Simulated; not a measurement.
# How the atoms sit in LaHO₂

LaHO₂ (space group P2₁/m, No. 11), a = 4.408 Å, b = 3.901 Å, c = 6.368 Å and β = 107.2°. The picture shows the structure after relaxing cell and atoms with PBEsol.

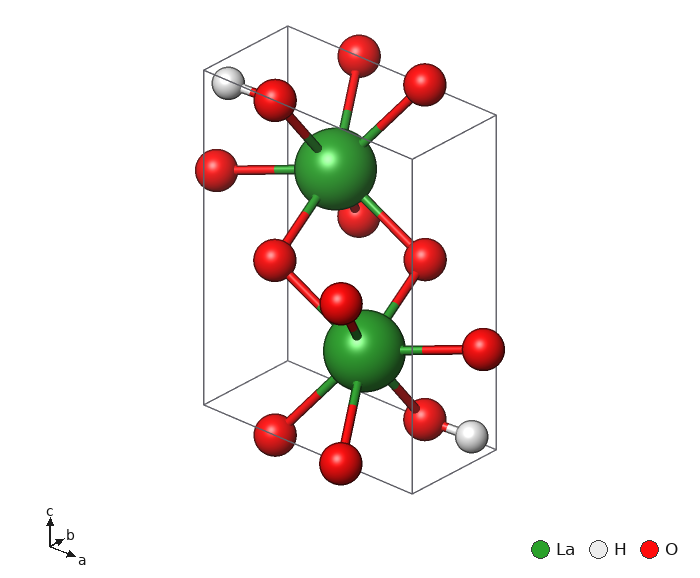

The frame is the conventional cell. Atoms beyond the cell are drawn where they complete the neighbours of those inside.

Each La has seven O neighbours, four at 2.39–2.42 Å and three at 2.53–2.61 Å. Each H has one O neighbour, 0.98 Å away. Taken together, the bonds run through the whole crystal in three dimensions.

The conventional cell holds 2 formula units in 104.6 Å³, which makes a density of 5.46 g/cm³. The run says nothing on whether this crystal structure is the stable one.

Run time: 17 s on 8 threads of Arm Neoverse V2, shared host (cell relaxation, PBEsol, LaHO2, 8 atoms, k-mesh 6×7×5, cutoff 420 eV).
